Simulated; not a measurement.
**CrClO: properties at the relaxed cell**

This session takes CrClO and sets out to see whether it has a gap, which orbitals make up the states near it and how charge is shared, get the carriers' masses and compare with the cell as listed.

Computed with an electronic-structure code (DFT PBE+U+D3(BJ), scalar-relativistic, plane waves, PAW, unless a step's input says otherwise).

2 further runs of the same task are left out: 2 set aside as unsound or not needed.

### 1 The system as given

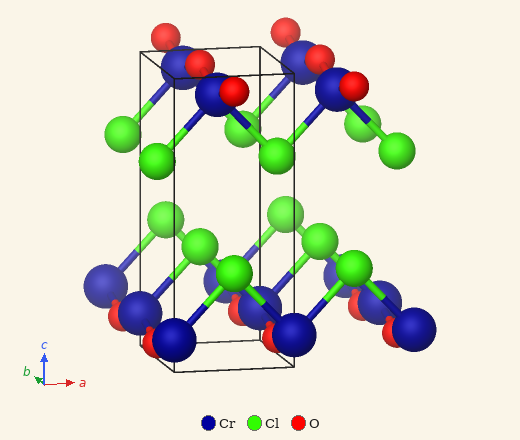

Start, viewed slightly off an axis; chromium blue, chlorine green, oxygen red. 2×2×1 cells are drawn. Atoms on the faces are drawn again on the opposite ones.

As a file:

```
CELL_PARAMETERS angstrom
3.21993 0.00000 0.00000
0.00000 3.89460 0.00000
0.00000 0.00000 7.80940
ATOMIC_POSITIONS crystal
Cr 0.00000 0.00000 0.10932
Cr 0.50000 0.50000 0.89068
Cl 0.00000 0.50000 0.67268
Cl 0.50000 0.00000 0.32732
O 0.50000 0.00000 0.94709
O 0.00000 0.50000 0.05291
```

It goes back to an entry of the Materials Project.

This cell was relaxed beforehand with the same method: volume 16.32 Å³/atom, gap on the mesh 1.67 eV, site moments up to 2.5 μB.

### 2 Static run: bands, density of states and charges

Contents of input.yaml:

```yaml
crystal:
  lattice:
    - [3.2199288519, 0.0, 0.0]
    - [0.0, 3.8945983028, 0.0]
    - [0.0, 0.0, 7.8094001315]
  atoms:
    - { symbol: Cr, position: [0.0, 0.0, 0.1093205007], spin: 2.77 }
    - { symbol: Cr, position: [0.5, 0.5, 0.8906794993], spin: 2.77 }
    - { symbol: Cl, position: [0.0, 0.5, 0.6726778696] }
    - { symbol: Cl, position: [0.5, 0.0, 0.3273221304] }
    - { symbol: O, position: [0.5, 0.0, 0.9470895896] }
    - { symbol: O, position: [0.0, 0.5, 0.0529104104] }
basis:
  ecutwfc: 420
kpoints:
  mp_grid: { grid: [8, 8, 4] }
  band_path:
    path:
      - [[0.0, 0.0, 0.0], [0.5, 0.0, 0.0], [0.5, 0.5, 0.0], [0.0, 0.5, 0.0], [0.0, 0.0, 0.0], [0.0, 0.0, 0.5], [0.5, 0.0, 0.5], [0.5, 0.5, 0.5], [0.0, 0.5, 0.5], [0.0, 0.0, 0.5]]
      - [[0.5, 0.0, 0.0], [0.5, 0.0, 0.5]]
      - [[0.0, 0.5, 0.0], [0.0, 0.5, 0.5]]
      - [[0.5, 0.5, 0.0], [0.5, 0.5, 0.5]]
    npoints: 14
hamiltonian:
  xc: pbe
  dispersion: d3bj
  hubbard: { sites: [{ species: Cr, l: d, u_eff: 3.7 }] }
scf:
  occupations: { method: gaussian, width: 0.02 }
  n_extra_bands: 15
output:
  forces: true
  stress: true
  eigenvalues: true
  populations: true
  dos: { projected: true, de: 0.02, nscf_kmesh: { grid: [12, 12, 6] } }
  bader: true
magnetization:
  spin_polarized: true
checkpoint:
  read: start.run
  write: ck
  compress: false
  write_wavefunctions: false
  write_every: 100000
```

The run is started by

```bash
$ dft run input.yaml --threads 2 --pin off --max-ram 5120MiB --backend cpu --events-out ev --progress --plain --runs-dir out
```

The log of the run:

```text
Warning: checkpoint.read: spin seed differs: saved b8d4185efff2…, current 863702e98917…; the loaded state replaces the seed-built initial guess (but the starting_ns of a DFT+U solve that opens without the state's occupation matrices), so the run may converge into the producing seed's basin, or, where the symmetry group that follows from this deck's starting moments and starting_ns does not hold the saved magnetisation, lose that magnetisation at its first build. Where atoms have moved since the state was saved, this difference can also decide whether moments are moved with them. A self-consistent run of this deck without the state starts from its starting moments and, under a DFT+U term, its starting_ns
Warning: RAYON_NUM_THREADS=2 ignored (pool sized by the plan → 2); use --threads N
Cr: projections on atomic orbitals take those of the free atom [Ne] 3s2 3p6 3d5 4s1, of charge +0.00 (hamiltonian.pseudopotentials.projection_atoms); the dataset's partial waves leave at most 7.0e-7 of an orbital's norm unspanned inside its sphere
Cl: projections on atomic orbitals take those of the free atom [Ne] 3s2 3p5, of charge +0.00 (hamiltonian.pseudopotentials.projection_atoms); the dataset's partial waves leave at most 2.1e-7 of an orbital's norm unspanned inside its sphere
O: projections on atomic orbitals take those of the free atom [He] 2s2 2p4, of charge +0.00 (hamiltonian.pseudopotentials.projection_atoms); the dataset's partial waves leave at most 1.9e-8 of an orbital's norm unspanned inside its sphere
scf.n_extra_bands = 15 over 27 filled bands (N_el = 54.0): the run solves 42 bands
Engine: dft, aarch64-unknown-linux-gnu
Pseudopotentials: kind: paw
Pseudopotential: Cr, paw, valence charge 14, recommended cutoff 420 eV (normal), Cr.paw
Pseudopotential: Cl, paw, valence charge 7, recommended cutoff 420 eV (normal), Cl.paw
Pseudopotential: O, paw, valence charge 6, recommended cutoff 420 eV (normal), O.paw
Functional definition: PBE
  parameter kappa = 0.804
  parameter beta = 0.06672455060314922
  exchange = pbe_x(kappa = kappa, mu = beta*pi^2/3)
  correlation = pbe_c(beta = beta)
Crystal: 6 atoms, lattice volume = 97.932 Å³
Basis set: ecut = 420 eV, 1949 PW (Γ), exchange–correlation on 48×54×108 points (8 copies of the dense FFT grid, shifted against one another)
Bands: 42, of which v1, the nominal top of the filled ones, is band 27 counted from 1 (26 counted from 0)
Symmetry: 8 space group operations
Space group: Pmmn (ITA 59), of the structure as read, at distance tolerance 4.6e-5 Å
Magnetic group: BNS 59.405 (UNI 503), of the structure as read, at distance tolerance 4.6e-5 Å
k-points: 75 of 256
Non-local potential: Cr, projectors of the file, l = 0: 3, l = 1: 2, l = 2: 3, l = 3: 1
Non-local potential: Cl, projectors of the file, l = 0: 2, l = 1: 2, l = 2: 2
Non-local potential: O, projectors of the file, l = 0: 2, l = 1: 2, l = 2: 1
PAW form: soft (Blöchl's): semilocal exchange-correlation on the pseudo side does not see the compensation charge
PAW one-centre angular grid: Cr, 590 points (default); XC on 64 Gauss nodes
PAW one-centre angular grid: Cl, 110 points (default); XC on 64 Gauss nodes
PAW one-centre angular grid: O, 110 points (default); XC on 64 Gauss nodes
Initial density: read from a saved state, or passed on in memory by an earlier SCF of this step, an earlier step, the calling program or the single point that the run made first
Stability of the state it starts from, as read at its close in the collinear treatment: not read negative (Ritz values of 1 − χ₀K, real part plus size of imaginary part, from 1.0 to 1.2, by its mixing steps under the symmetry group of the SCF that read it); its run was given moments
Starting moments: Σ|m| = 5.54 μB on 2 of 6 sites; this step starts from the density that it was given
Initial wavefunctions: pseudopotential atomic-orbital guess
Functional: x = pbe(κ = 0.804, μ = 0.2195149727645171), c = pbe(β = 0.06672455060314922)
iter 1 solved again at ethr=2.89e-7 eV; its pass at ethr=3.10e-3 eV (dr2=1.56e-4 eV) is discarded
SCF iter   1: F=—  HF=-10050.921802 eV  |F-HF|=—  |Δ(HF+E_count)|=         —  Δρ=4.93e-7 (↑3.64e-7 ↓4.93e-7)  dr2=4.81e-10  dr2_m=1.26e-11  M=6.000 μB ∫|m|=6.575 μB  β_m=0.30  ethr=2.89e-7  ⟨swp⟩=3.1  Hψ=43809  notcnv=0
eigensolver tolerance schedule: the retry pair's looser diagonalisation over-reported the residual by 324609.27 of it (diagonalisation noise at an unbounded share of the residual, at the tolerance the schedule requests for it); recorded, not acted on — ethr = c·dr2/N_el stays at c = 1.0e-1
preconditioner: auto → Resta (q_TF=auto, 2.471 Å⁻¹)  ε∞=4.2  [insulator: Δε(μ)=1.668 eV  Ē_g=12.967 eV  σ=0.020 eV  W_gap=1.00  n_scr=22 (ndim 8)  ℏωp=23.1 eV  f_vac=0.139  D(μ)=0.00/eV (n_scr^D=0)  ε∞_Penn≈4.2]
spin=Collinear: Resta preconditioning applied to the charge; magnetization (m = ρ↑ − ρ↓) channel mixes plain (no charge-response kernel on spin).
SCF iter   2: F=—  HF=-10050.921805 eV  |F-HF|=—  |Δ(HF+E_count)|=   2.99e-6  Δρ=3.28e-7 (↑3.28e-7 ↓2.99e-7)  dr2=3.29e-10  dr2_m=1.84e-12  M=6.000 μB ∫|m|=6.575 μB  β_m=0.24  ethr=1.00e-12  ⟨swp⟩=6.7  Hψ=22670  notcnv=0
SCF iter   3: F=-10050.921805 eV  HF=-10050.921805 eV  |F-HF|=7.64e-11  |Δ(HF+E_count)|=  4.37e-11  Δρ=1.77e-7 (↑1.72e-7 ↓1.77e-7)  dr2=1.07e-10  dr2_m=6.17e-13  M=6.000 μB ∫|m|=6.575 μB  ethr=1.00e-12  ⟨swp⟩=1.0  Hψ=13200  notcnv=0
SCF 1 converged in 3 iterations: F = -10050.921805 eV  dr2 = 1.07e-10
NSCF: frozen V_eff on 172 k-points
NSCF: frozen V_eff on 196 k-points
SCF converged after 3 iterations
Magnetization: 6.0000 μB (30.0000 up, 24.0000 down)
Absolute magnetization: 6.5737 μB (∫|ρ↑−ρ↓|, with the PAW one-centre terms)
Spin contamination: 0.0933 ħ² per cell (⟨S²⟩ above its minimum at these occupations)
Per-site moments (μB) at R_I (Å): [(2.5223750904114066, 0.8235590914685246), (2.5223750904114057, 0.8235590914685246), (-0.03851442387530909, 0.966550276416154), (-0.03851442387530923, 0.966550276416154), (-0.06836095350605671, 0.8235590914685246), (-0.06836095350605682, 0.8235590914685246)]
Free energy (F): -10050.921805 eV
Harris-Foulkes:  -10050.921805 eV  (|F-HF|=7.64e-11)
Internal energy: -10050.921805 eV  (E = F + TS)
E sigma→0 (E₀):  -10050.921805 eV
Fermi energy:    6.781022 eV
--- Per-component energies (eV) ---
  E_band       = -697.380885
  E_kinetic    = 1350.238000
  E_local      = -7865.556361  (includes V_loc(G=0)·N_el)
  E_nonlocal   = 313.781533
  E_hartree    = 3419.235065
  E_xc         = -638.006457
  E_vxc        = -784.288277  (∫ρ·V_xc dr)
  E_hubbard    = 3.911375  (on-site DFT+U / exact-exchange correction)
  E_vhub       = -8.276988  (the Hubbard potential's part of the band-sum identity)
  E_paw        = -4025.370160  (= ΣΔE_a)
  E_vpaw       = -541.754454  (= ΣTr[D̂ρ^β])
  E_aug_tail   = 0.005794  (compensation charges beyond the density's cutoff)
  E_ewald      = -2607.993411
  E_disp       = -1.167184  (pairwise vdW)
  E_smearing   = -0.000000  (= −TS)
  E_closure    = 0.000000  (closes the sum)
  Σ components = -10050.921805   (vs F -10050.921805, Δ=0.00e0)
--- Forces (eV/Å), atoms counted from 1 ---
  atom   1  Cr     0.00000000     0.00000000     0.00053571
  atom   2  Cr     0.00000000     0.00000000    -0.00053571
  atom   3  Cl     0.00000000     0.00000000     0.00376888
  atom   4  Cl     0.00000000     0.00000000    -0.00376888
  atom   5  O      0.00000000     0.00000000    -0.00151406
  atom   6  O      0.00000000     0.00000000     0.00151406
  max |Σ_I F_I| component: 0.00e0 eV/Å
--- Stress (GPa, compression-positive) ---
       -0.008574       0.000000       0.000000
        0.000000       0.000383       0.000000
        0.000000       0.000000      -0.049713
  P = ⅓ Tr σ = -0.0193 GPa (-0.193 kbar)
--- Band table (eV; the first three rows and the last of 150) ---
  k-point 0 ↑: bands = ["-66.9593", "-66.9458", "-38.2988", "-38.2912", "-38.2904", "-38.2554", "-38.2436", "-38.2404", "-12.7204", "-11.3691", "-8.6122", "-8.4797", "-0.3602", "-0.1417", "0.9072", "1.3742", "2.5728", "2.6840", "2.6989", "2.9544", "3.2627", "3.4454", "3.7341", "3.8700", "3.9343", "4.0286", "4.8439", "4.8930", "5.5721", "5.7395", "7.8311", "8.3433", "8.5935", "8.6142", "11.5678", "13.4876", "14.9134", "15.1540", "16.0939", "17.0860", "17.1943", "17.6220"]
  k-point 1 ↑: bands = ["-66.9594", "-66.9457", "-38.2988", "-38.2912", "-38.2904", "-38.2554", "-38.2436", "-38.2404", "-12.7198", "-11.3693", "-8.6642", "-8.4229", "-0.3600", "-0.2133", "1.0025", "1.3751", "2.5379", "2.6721", "2.6989", "3.0295", "3.3483", "3.4454", "3.6967", "3.8184", "3.8985", "4.0811", "4.7947", "4.8332", "5.4273", "5.8718", "7.7877", "8.3725", "8.5481", "8.6710", "11.9150", "13.4228", "14.5230", "15.1060", "15.9794", "16.7840", "17.4567", "17.7550"]
  k-point 2 ↑: bands = ["-66.9595", "-66.9456", "-38.2988", "-38.2912", "-38.2904", "-38.2554", "-38.2436", "-38.2404", "-12.7192", "-11.3694", "-8.6983", "-8.3839", "-0.3598", "-0.2754", "1.0880", "1.3762", "2.5077", "2.6607", "2.6989", "3.1418", "3.4434", "3.4454", "3.6072", "3.7787", "3.8491", "4.1409", "4.7380", "4.7777", "5.3396", "5.9471", "7.7528", "8.3951", "8.5287", "8.7019", "12.5582", "12.9803", "14.2732", "15.0775", "15.8732", "16.6107", "17.1756", "18.2218"]
  k-point 74 ↓: bands = ["-63.8171", "-63.8171", "-35.3228", "-35.3228", "-35.1972", "-35.1972", "-35.1408", "-35.1408", "-11.6544", "-11.6544", "-7.9880", "-7.9880", "0.2358", "0.2358", "2.0062", "2.0062", "2.6108", "2.6108", "2.6544", "2.6544", "3.3380", "3.3380", "4.1767", "4.1767", "9.7628", "9.7628", "10.1421", "10.1421", "10.4336", "10.4336", "10.5033", "10.5033", "11.0433", "11.0433", "14.3189", "14.3189", "15.2028", "15.2028", "16.7083", "16.7083", "17.6837", "17.6837"]
Occupation matrices written to <dir>
--- Löwdin populations: 6 sites ---
  site symbol       q [e]    m [muB]
     0     Cr     12.7609     3.0491
     1     Cr     12.7609     3.0491
     2     Cl      7.3013    -0.0378
     3     Cl      7.3013    -0.0378
     4      O      6.7904    -0.0624
     5      O      6.7904    -0.0624
  spilling = 0.005457 (of n_electrons = 54.000000)
--- Bader charges: 6 sites ---
  site symbol  charge [e]  shift [e]    m [muB]
     0     Cr      1.7462     0.0000     2.9539
     1     Cr      1.7462     0.0000     2.9539
     2     Cl     -0.5561     0.0005     0.0173
     3     Cl     -0.5561     0.0005     0.0173
     4      O     -1.1901     0.0005     0.0289
     5      O     -1.1901     0.0005     0.0289
  estimated error of the sums over rays = 2.5e-4 e
```

It took 89 s on 2 threads of Arm Neoverse V2, shared host; peak memory 1.2 GiB.

start.run is the saved state of the run that this one goes on from.

Site by site:

```csv
atom,moment in the atom's sphere (μB),Löwdin electrons,Bader charge (e),Bader volume (Å³)
Cr1,2.52,12.76,+1.75,8.6
Cr2,2.52,12.76,+1.75,8.6
Cl3,-0.04,7.30,-0.56,28.3
Cl4,-0.04,7.30,-0.56,28.3
O5,-0.07,6.79,-1.19,12.0
O6,-0.07,6.79,-1.19,12.0
```

The Löwdin counts miss 0.29 of the 54 electrons, which the atomic orbitals do not span, so they are no charges.

bands.tsv at the labelled points (eV, zero at the valence-band top; the bands nearest the gap):

```tsv
point	band 27 up	band 28 up	band 29 up	band 30 up	band 31 up	band 32 up	band 33 up	band 34 up
Γ	-1.10	-1.05	-0.38	-0.21	1.88	2.40	2.65	2.67
X	-1.31	-1.31	-0.62	-0.62	1.89	1.89	2.48	2.48
S	-1.64	-1.64	-0.85	-0.85	2.48	2.48	3.44	3.44
Y	-0.97	-0.97	-0.65	-0.65	2.79	2.79	3.06	3.06
Γ	-1.10	-1.05	-0.38	-0.21	1.88	2.40	2.65	2.67
Z	-1.21	-1.17	-0.61	0.00	1.81	2.45	2.58	2.75
U	-1.34	-1.34	-0.60	-0.60	1.82	1.82	2.62	2.62
R	-1.65	-1.65	-0.91	-0.91	2.44	2.44	3.42	3.42
T	-0.98	-0.98	-0.75	-0.75	2.78	2.78	2.96	2.96
Z	-1.21	-1.17	-0.61	0.00	1.81	2.45	2.58	2.75
X	-1.31	-1.31	-0.62	-0.62	1.89	1.89	2.48	2.48
U	-1.34	-1.34	-0.60	-0.60	1.82	1.82	2.62	2.62
Y	-0.97	-0.97	-0.65	-0.65	2.79	2.79	3.06	3.06
T	-0.98	-0.98	-0.75	-0.75	2.78	2.78	2.96	2.96
S	-1.64	-1.64	-0.85	-0.85	2.48	2.48	3.44	3.44
R	-1.65	-1.65	-0.91	-0.91	2.44	2.44	3.42	3.42
```

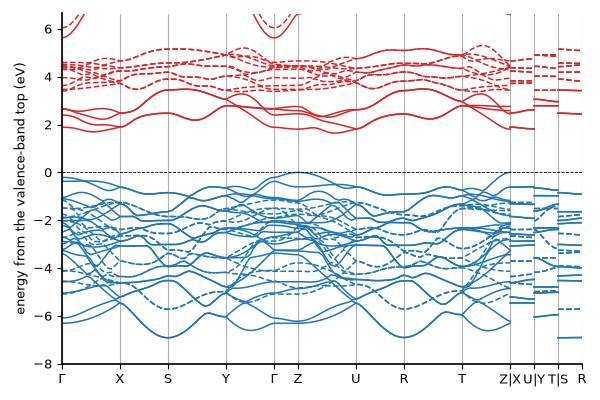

Bands along the path; filled bands blue, empty bands red. Spin down is dashed. Deeper bands lie below the window drawn.

States per cell in windows of 1 eV, from dos.tsv and pdos.tsv (zero at the valence-band top):

```
from  to  total  Cr 3d  Cl 3p  O 2p
  -6  -5   2.64   0.89   0.18  1.45
  -5  -4   4.78   1.30   1.16  2.14
  -4  -3   5.42   1.41   1.86  1.98
  -3  -2   7.48   2.09   3.27  1.89
  -2  -1   6.12   1.42   3.23  1.34
  -1   0   2.41   0.75   1.02  0.57
   0   1   0.00   0.00   0.00  0.00
   1   2   0.34   0.25   0.03  0.01
   2   3   2.72   1.69   0.38  0.46
   3   4   3.98   3.24   0.19  0.37
   4   5   5.96   5.05   0.24  0.42
   5   6   1.02   0.73   0.04  0.19
   6   7   0.20   0.00   0.01  0.01
```

A further 25 or so states lie below the table's range.

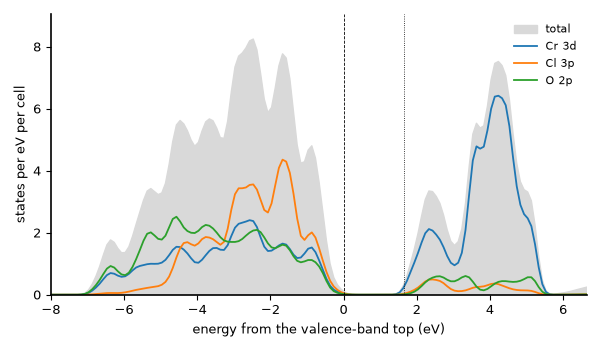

Total and projected density of states, smoothed over about 0.40 eV. The dotted line marks the lowest empty level found on the path.

### 3 Seeking the band edges over the whole zone

Changes to input.yaml since step 2:

```diff
@@ -16,9 +16,3 @@
   mp_grid: { grid: [8, 8, 4] }
-  band_path:
-    path:
-      - [[0.0, 0.0, 0.0], [0.5, 0.0, 0.0], [0.5, 0.5, 0.0], [0.0, 0.5, 0.0], [0.0, 0.0, 0.0], [0.0, 0.0, 0.5], [0.5, 0.0, 0.5], [0.5, 0.5, 0.5], [0.0, 0.5, 0.5], [0.0, 0.0, 0.5]]
-      - [[0.5, 0.0, 0.0], [0.5, 0.0, 0.5]]
-      - [[0.0, 0.5, 0.0], [0.0, 0.5, 0.5]]
-      - [[0.5, 0.5, 0.0], [0.5, 0.5, 0.5]]
-    npoints: 14
+  band_path: { path: [VBM, CBM], npoints: 2 }
 hamiltonian:
@@ -29,10 +23,7 @@
   occupations: { method: gaussian, width: 0.02 }
-  n_extra_bands: 15
 output:
-  forces: true
-  stress: true
+  forces: false
+  stress: false
   eigenvalues: true
   populations: true
-  dos: { projected: true, de: 0.02, nscf_kmesh: { grid: [12, 12, 6] } }
-  bader: true
 magnetization:
```

The run is started by

```bash
$ dft run input.yaml --threads 2 --pin off --max-ram 5120MiB --backend cpu --events-out ev --progress --plain --runs-dir out
```

The log of the run, shortened:

```text
Warning: checkpoint.read: basis.xc_grid differs: saved 2, current 1 (points along each axis for each point of the dense box; where the key is left out runs that use forces, runs that use the stress, dielectric runs by a finite field, finite-displacement phonons, runs of [...]
Warning: RAYON_NUM_THREADS=2 ignored (pool sized by the plan → 2); use --threads N
Cr: projections on atomic orbitals take those of the free atom [Ne] 3s2 3p6 3d5 4s1, of charge +0.00 (hamiltonian.pseudopotentials.projection_atoms); the dataset's partial waves leave at most 7.0e-7 of an orbital's norm unspanned inside its sphere
[...]
Free energy (F): -10050.921884 eV
[...]
E sigma→0 (E₀):  -10050.921884 eV
Fermi energy:    6.781020 eV
[...]
--- Band table (eV; the first three rows and the last of 150) ---
[...]
Occupation matrices written to <dir>
--- Löwdin populations: 6 sites ---
  site symbol       q [e]    m [muB]
     0     Cr     12.7609     3.0491
     1     Cr     12.7609     3.0491
     2     Cl      7.3013    -0.0378
     3     Cl      7.3013    -0.0378
     4      O      6.7904    -0.0624
     5      O      6.7904    -0.0624
  spilling = 0.005457 (of n_electrons = 54.000000)
```

Wall time 41 s (2 threads of Arm Neoverse V2, shared host); peak memory 0.71 GiB.

(Part 1 of 3 ends here.)
